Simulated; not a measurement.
# CdH3NS: single points with varied inputs

Aim: run CdH3NS under a spread of inputs, and see what each costs and gives.

Method: the settings change from run to run; program: unnamed code, Gaussian basis.

## (1) The geometry

The structure was relaxed beforehand with PBE0-D4 in a triple-zeta def2 set. Cd takes a core potential in def2 sets; no spin-orbit term is included.

SMILES `[NH2][Cd][SH]`, 6 atoms, charge 0, spin multiplicity 1.

Atoms are counted from 1 here; the program's logs count them from 0.

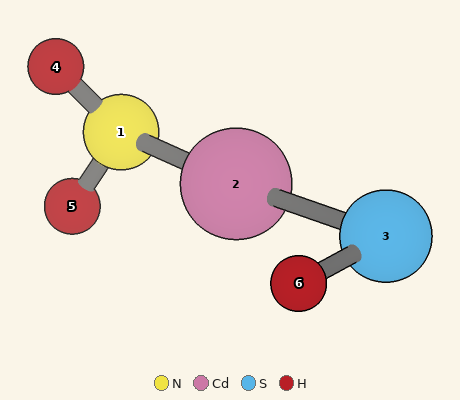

The structure; nitrogen yellow, cadmium pink, sulfur blue, hydrogen red; atoms are numbered from 1 in the order of the file.

## (2) wB97X-V/def2-mTZVPP

Set apart from the defaults: charge -1, multiplicity 2, high accuracy.

Contents of in.yaml:

```yaml
crystal:
  periodic: [false, false, false]
  atoms:
    - {symbol: N, position_ang: [-1.001642, -0.254186, -1.361683]}
    - {symbol: Cd, position_ang: [-0.006322, 0.342415, 0.281217]}
    - {symbol: S, position_ang: [1.009618, 1.218199, 2.185102]}
    - {symbol: H, position_ang: [-1.472223, -1.142565, -1.235750]}
    - {symbol: H, position_ang: [-0.399698, -0.356573, -2.170258]}
    - {symbol: H, position_ang: [1.870277, 0.192710, 2.301373]}
basis:
  gaussian: {orbitals: def2-mTZVPP}
total_charge: -1
magnetization: {spin_polarized: true, initial_magnetization: 1}
hamiltonian: {xc: {name: wB97X-V}}
accuracy: high
```

Started as:

```console
$ dft run in.yaml --threads 4 --pin off --events-out ev --progress --plain --max-ram 10444MiB
```

Standard output:

```text
Functional definition: wB97X-V
  name "wB97X-V"
  cite "Mardirossian & Head-Gordon, Phys. Chem. Chem. Phys. 16, 9904 (2014) doi:10.1039/C3CP54374A"
  cite "Becke, J. Chem. Phys. 107, 8554 (1997) doi:10.1063/1.475007"
  cite "Vydrov & Van Voorhis, J. Chem. Phys. 133, 244103 (2010) doi:10.1063/1.3521275"
  parameter omega = 0.3/bohr
  parameter cx = 0.167
  parameter cx1 = 0.603
  parameter cx2 = 1.194
  parameter css0 = 0.556
  parameter css1 = -0.257
  parameter cos0 = 1.219
  parameter cos1 = -1.850
  parameter b = 6.0
  parameter c = 0.01
  exchange = spin_sum(e_x_unif_sr(omega)*poly(b97_u_x, 1 - cx, cx1, cx2)) + cx*exact_x_sr(omega) + exact_x_lr(omega)
  correlation = spin_sum(e_c_pw_same_spin*poly(b97_u_same, css0, css1))
      + integral(e_c_pw_opposite_spin*poly(b97_u_opposite, cos0, cos1)) + vv10(b, c)
2017 factors; integrals over basis functions are off by at most 2.0e-8 eV
400 factors; integrals over basis functions are off by at most 2.1e-9 eV
mean field evaluation 1: about -16935.2119 eV, gradient 2.0e1 eV
mean field evaluation 2: about -16935.3245 eV, gradient 2.1e1 eV
mean field evaluation 4: about -16937.0228 eV, gradient 9.0e-1 eV
mean field evaluation 8: about -16937.1929 eV, gradient 3.0e-1 eV
mean field evaluation 16: about -16937.2202 eV, gradient 3.8e-2 eV
mean field evaluation 32: about -16937.2204 eV, gradient 1.1e-4 eV
mean field evaluation 64: about -16937.2033 eV, gradient 7.3e-1 eV
mean field -16937.22037721 eV, -622.4313684022 hartree, gradient 8.8e-8 eV, S^2 0.754966; 4 other end points of the search recorded, 0 dependent functions left out
reference -16937.22037735 eV, -622.4313684075 hartree; 24, 23 occupied and 75, 76 virtual orbitals, 2017 factors
Total energy: -16937.22037735 eV, -622.4313684075 hartree
```

Wall time 70 s (4 threads of Arm Neoverse V2, shared host); peak memory 0.93 GiB.

⟨S²⟩ 0.755.

## (3) PBE-QIDH/def2-mTZVPP

Set apart from the defaults: a grid of angular degree 11, relativity set to scalar.

in.yaml: that of step 2 with these lines changed.

```diff
@@ -10,6 +10,3 @@
 basis:
-  gaussian: {orbitals: def2-mTZVPP}
-total_charge: -1
-magnetization: {spin_polarized: true, initial_magnetization: 1}
-hamiltonian: {xc: {name: wB97X-V}}
-accuracy: high
+  gaussian: {orbitals: def2-mTZVPP, final_grid: {core_spheres: 5, valence_spheres: 4, degree: 11}}
+hamiltonian: {xc: {name: PBE-QIDH}, pseudopotentials: {relativity: scalar}}
```

Launched as before.

Standard output:

```text
Functional definition: PBE-QIDH
  name "PBE-QIDH"
  cite "Brémond, Sancho-García, Pérez-Jiménez & Adamo, J. Chem. Phys. 141, 031101 (2014) doi:10.1063/1.4890314"
  cite "Perdew, Burke & Ernzerhof, Phys. Rev. Lett. 77, 3865 (1996) doi:10.1103/PhysRevLett.77.3865"
  parameter a = 3^(-1/3)
  parameter c = 1/3
  exchange = (1 - a)*pbe_x + a*exact_x
  correlation = (1 - c)*pbe_c + c*(mp2_os + mp2_ss)
982 factors; integrals over basis functions are off by at most 1.1e-3 eV
mean field evaluation 1: about -16943.2175 eV, gradient 4.4e1 eV
mean field evaluation 2: about -16943.2983 eV, gradient 4.4e1 eV
mean field evaluation 4: about -16947.2325 eV, gradient 3.6e0 eV
mean field evaluation 8: about -16947.2722 eV, gradient 2.4e-1 eV
mean field evaluation 16: about -16947.2724 eV, gradient 8.4e-5 eV
mean field -16947.27244694 eV, -622.8007751513 hartree, gradient 3.8e-6 eV, S^2 0.000000; 0 other end points of the search recorded, 0 dependent functions left out
6 core orbitals not correlated: weight in the atoms' cores, before any rotation towards them, 1.000 or more for the frozen orbitals, at most 0.000 for the correlated occupied ones
reference -16947.27245817 eV, -622.8007755639 hartree; 17, 17 occupied and 76, 76 virtual orbitals, 982 factors
second order -17.55219883 eV of doubles, -0.00000000 eV of singles
Total energy: -16953.12319112 eV, -623.0157860339 hartree
Relativity: scalar
```

Wall time 0.8 s (4 threads of Arm Neoverse V2, shared host).

## (4) wPBEh/def2-TZVPP

Set apart from the defaults: charge +1, multiplicity 2, finite nuclei.

in.yaml: that of step 3 with these lines changed.

```diff
@@ -10,3 +10,6 @@
 basis:
-  gaussian: {orbitals: def2-mTZVPP, final_grid: {core_spheres: 5, valence_spheres: 4, degree: 11}}
-hamiltonian: {xc: {name: PBE-QIDH}, pseudopotentials: {relativity: scalar}}
+  gaussian: {orbitals: def2-TZVPP, nuclear_model: gaussian}
+total_charge: 1
+magnetization: {spin_polarized: true, initial_magnetization: 1}
+hamiltonian: {xc: {name: wPBEh}}
+output: {forces: true}
```

Launched as before.

Standard output:

```text
Functional definition: wPBEh
  name "wPBEh"
  cite "Heyd, Scuseria & Ernzerhof, J. Chem. Phys. 118, 8207 (2003) doi:10.1063/1.1564060"
  cite "Krukau, Vydrov, Izmaylov & Scuseria, J. Chem. Phys. 125, 224106 (2006) doi:10.1063/1.2404663"
  cite "Heyd & Scuseria, J. Chem. Phys. 120, 7274 (2004) doi:10.1063/1.1668634"
  cite "Ernzerhof & Perdew, J. Chem. Phys. 109, 3313 (1998) doi:10.1063/1.476928"
  cite "Perdew, Burke & Ernzerhof, Phys. Rev. Lett. 77, 3865 (1996) doi:10.1103/PhysRevLett.77.3865"
  parent pbe
  parameter a = 0.25
  parameter omega = 0.11/bohr
  exchange = wpbe_x - a*pbe_x_sr(omega) + a*exact_x_sr(omega)
  correlation = pbe_c
1056 factors; their error is unknown
82 factors; integrals over basis functions are off by at most 9.9e-7 eV
mean field evaluation 1: about -16908.4719 eV, gradient 6.8e1 eV
mean field evaluation 2: about -16800.4942 eV, gradient 1.3e2 eV
mean field evaluation 4: about -16921.4283 eV, gradient 3.1e1 eV
mean field evaluation 8: about -16926.3886 eV, gradient 8.8e0 eV
mean field evaluation 16: about -16927.0377 eV, gradient 3.3e-1 eV
mean field evaluation 32: about -16926.2738 eV, gradient 1.0e1 eV
mean field -16927.12378986 eV, -622.0603256607 hartree, gradient 1.1e-5 eV, S^2 0.772187; 3 other end points of the search recorded, 0 dependent functions left out
the calculation of the forces begins
reference -16927.12382889 eV, -622.0603270952 hartree; 23, 22 occupied and 148, 149 virtual orbitals, 1056 factors
Total energy: -16927.12382889 eV, -622.0603270952 hartree
Atom 0 at    -1.001642    -0.254186    -1.361683 Å, force     0.416909    -0.777101    -0.046453 eV/Å
Atom 1 at    -0.006322     0.342415     0.281217 Å, force     0.225409     0.749796     0.539328 eV/Å
Atom 2 at     1.009618     1.218199     2.185102 Å, force    -0.086427    -0.070181     0.249803 eV/Å
Atom 3 at    -1.472223    -1.142565    -1.235750 Å, force    -0.656416     0.001537    -0.276844 eV/Å
Atom 4 at    -0.399698    -0.356573    -2.170258 Å, force    -0.117504     0.079352    -0.459534 eV/Å
Atom 5 at     1.870277     0.192710     2.301373 Å, force     0.218030     0.016596    -0.006302 eV/Å
Dipole moment:    -0.014028    -0.497782    -0.497584 e Å
```

Wall time 8 s (4 threads of Arm Neoverse V2, shared host); peak memory 0.47 GiB.

Largest force 0.951 eV/Å, ⟨S²⟩ 0.772.

## (5) BHLYP/def2-SVPD

This run has finite nuclei, D4 dispersion.

in.yaml: that of step 4 with these lines changed.

```diff
@@ -10,6 +10,4 @@
 basis:
-  gaussian: {orbitals: def2-TZVPP, nuclear_model: gaussian}
-total_charge: 1
-magnetization: {spin_polarized: true, initial_magnetization: 1}
-hamiltonian: {xc: {name: wPBEh}}
+  gaussian: {orbitals: def2-SVPD, nuclear_model: gaussian}
+hamiltonian: {xc: {name: BHLYP}, dispersion: d4}
 output: {forces: true}
```

Launched as before.

Standard output:

```text
Functional definition: BHLYP
  name "BHLYP"
  cite "Becke, J. Chem. Phys. 98, 1372 (1993) doi:10.1063/1.464304"
  cite "Becke, Phys. Rev. A 38, 3098 (1988) doi:10.1103/PhysRevA.38.3098"
  cite "Lee, Yang & Parr, Phys. Rev. B 37, 785 (1988) doi:10.1103/PhysRevB.37.785"
  parameter a = 0.5
  exchange = (1 - a)*b88_x + a*exact_x
  correlation = lyp_c
1013 factors; integrals over basis functions are off by at most 1.1e-3 eV
mean field evaluation 1: about -16925.5323 eV, gradient 5.0e1 eV
mean field evaluation 2: about -16918.9099 eV, gradient 7.1e1 eV
mean field evaluation 4: about -16931.0800 eV, gradient 2.9e0 eV
mean field evaluation 8: about -16931.3038 eV, gradient 2.3e-1 eV
mean field evaluation 16: about -16931.3039 eV, gradient 8.8e-5 eV
mean field -16931.30392676 eV, -622.2139428583 hartree, gradient 2.5e-5 eV, S^2 0.000000; 0 other end points of the search recorded, 0 dependent functions left out
the calculation of the forces begins
reference -16931.30409337 eV, -622.2139489811 hartree; 23, 23 occupied and 82, 82 virtual orbitals, 1013 factors
Total energy: -16931.45377741 eV, -622.2194497684 hartree
Atom 0 at    -1.001642    -0.254186    -1.361683 Å, force     0.102021    -0.344735    -0.178218 eV/Å
Atom 1 at    -0.006322     0.342415     0.281217 Å, force    -0.120640     0.058372    -0.086109 eV/Å
Atom 2 at     1.009618     1.218199     2.185102 Å, force     0.186512     0.059265     0.262477 eV/Å
Atom 3 at    -1.472223    -1.142565    -1.235750 Å, force     0.007988     0.166898    -0.111684 eV/Å
Atom 4 at    -0.399698    -0.356573    -2.170258 Å, force    -0.192640     0.021536     0.061385 eV/Å
Atom 5 at     1.870277     0.192710     2.301373 Å, force     0.016758     0.038664     0.052149 eV/Å
Dipole moment:     0.103221    -0.393420    -0.214060 e Å
```

Run time: 1.2 s. Hardware: 4 threads of Arm Neoverse V2, shared host.

Largest force 0.401 eV/Å, dipole 2.21 D.

## (6) wB97M-V/def2-TZVP

This run has charge -1, multiplicity 2, restricted open-shell orbitals, coordinates scaled by 1.05, a grid of angular degree 11, high accuracy.

Contents of in.yaml:

```yaml
crystal:
  periodic: [false, false, false]
  atoms:
    - {symbol: N, position_ang: [-1.051724, -0.266896, -1.429767]}
    - {symbol: Cd, position_ang: [-0.006638, 0.359536, 0.295278]}
    - {symbol: S, position_ang: [1.060099, 1.279109, 2.294357]}
    - {symbol: H, position_ang: [-1.545834, -1.199693, -1.297538]}
    - {symbol: H, position_ang: [-0.419683, -0.374402, -2.278771]}
    - {symbol: H, position_ang: [1.963791, 0.202346, 2.416441]}
basis:
  gaussian: {orbitals: def2-TZVP, final_grid: {core_spheres: 5, valence_spheres: 4, degree: 11}}
total_charge: -1
magnetization: {spin_polarized: false, initial_magnetization: 1}
hamiltonian: {xc: {name: wB97M-V}}
accuracy: high
```

The command is unchanged.

Standard output:

```text
Functional definition: wB97M-V
  name "wB97M-V"
  cite "Mardirossian & Head-Gordon, J. Chem. Phys. 144, 214110 (2016) doi:10.1063/1.4952647"
  cite "Becke, J. Chem. Phys. 107, 8554 (1997) doi:10.1063/1.475007"
  cite "Vydrov & Van Voorhis, J. Chem. Phys. 133, 244103 (2010) doi:10.1063/1.3521275"
  # Of w^i u^j: cxij and so on, Table III.
  parameter omega = 0.3/bohr
  parameter cx = 0.15
  parameter cx01 = 1.007
  parameter cx10 = 0.259
  parameter css00 = 0.443
  parameter css04 = -1.437
  parameter css10 = -4.535
  parameter css20 = -3.390
  parameter css43 = 4.278
  parameter cos00 = 1.000
  parameter cos10 = 1.358
  parameter cos20 = 2.924
  parameter cos21 = -8.812
  parameter cos60 = -1.390
  parameter cos61 = 9.142
  parameter b = 6.0
  parameter c = 0.01
  gx(w, u) = 1 - cx + cx01*u + cx10*w
  gss(w, u) = css00 + css04*u^4 + css10*w + css20*w^2 + css43*w^4*u^3
  gos(w, u) = cos00 + cos10*w + (cos20 + cos21*u)*w^2 + (cos60 + cos61*u)*w^6
  exchange = spin_sum(e_x_unif_sr(omega)*gx(b97_w, b97_u_x)) + cx*exact_x_sr(omega) + exact_x_lr(omega)
  correlation = spin_sum(e_c_pw_mod_same_spin*gss(b97_w, b97_u_same))
      + integral(e_c_pw_mod_opposite_spin*gos(b97_w_opposite, b97_u_opposite)) + vv10(b, c)
2240 factors; integrals over basis functions are off by at most 2.1e-8 eV
376 factors; integrals over basis functions are off by at most 2.1e-9 eV
mean field evaluation 1: about -16935.3997 eV, gradient 2.9e1 eV
mean field evaluation 2: about -16935.4925 eV, gradient 2.9e1 eV
mean field evaluation 4: about -16937.5084 eV, gradient 3.7e0 eV
mean field evaluation 8: about -16937.5619 eV, gradient 4.5e-1 eV
mean field evaluation 16: about -16937.5689 eV, gradient 2.9e-2 eV
mean field evaluation 32: about -16937.5690 eV, gradient 1.2e-5 eV
mean field evaluation 64: about -16937.0516 eV, gradient 5.2e0 eV
mean field -16937.56896498 eV, -622.4441787665 hartree, gradient 4.4e-8 eV, S^2 0.750000; 4 other end points of the search recorded, 0 dependent functions left out
reference -16937.56897099 eV, -622.4441789872 hartree; 24, 23 occupied and 102, 103 virtual orbitals, 2240 factors
Total energy: -16937.56897099 eV, -622.4441789872 hartree
```

It took 47 s on 4 threads of Arm Neoverse V2, shared host; peak memory 0.65 GiB.

[end of part 1 of 2]
